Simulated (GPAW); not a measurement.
# XANES of CuPd at the Cu K edge

CuPd (space group Pm3̄m, No. 221); a = 2.988 Å. The nearest neighbours of the Cu atom in question are eight Pd at 2.59 Å and six Cu at 2.99 Å. GPAW gave the spectrum, with LDA and dipole transitions into the empty bands. One of the 16 atoms of the repeated cell carries a core hole, and the excited electron sits in the lowest empty state. Each line is drawn as a Gaussian of 1.55 eV full width that widens to 3.5 eV at 25 eV.

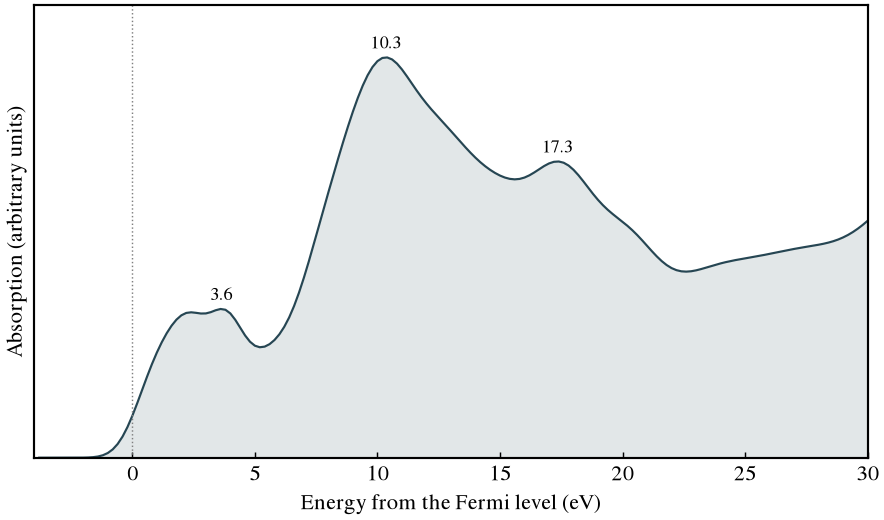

Since the electron starts in a 1s level, only empty states of p character at the Cu atom show. The curve peaks 10.3 eV above the Fermi level; further maxima stand at 3.6 eV and 17.3 eV (37 % and 74 % of its height). Half of the greatest height is reached at 7.2 eV. The holes repeat every 6.0 Å, close enough that they may still act on each other.

Unless a measurement is named, the values are calculated.

Measured cost of the runs behind these results (GPAW, LDA, CuPd, cutoff 430 eV), all on 2 MPI ranks of Arm Neoverse V2, shared host:

| run | atoms | k-mesh | spectrum's k-mesh | empty bands | core hole | wall time |
| --- | --- | --- | --- | --- | --- | --- |
| SCF | 2 | 8×8×8 | – | – | – | 6.2 s |
| core-level spectrum | 16 | 4×4×4 | 5×5×5 | 170 | XCH | 4.7 min |
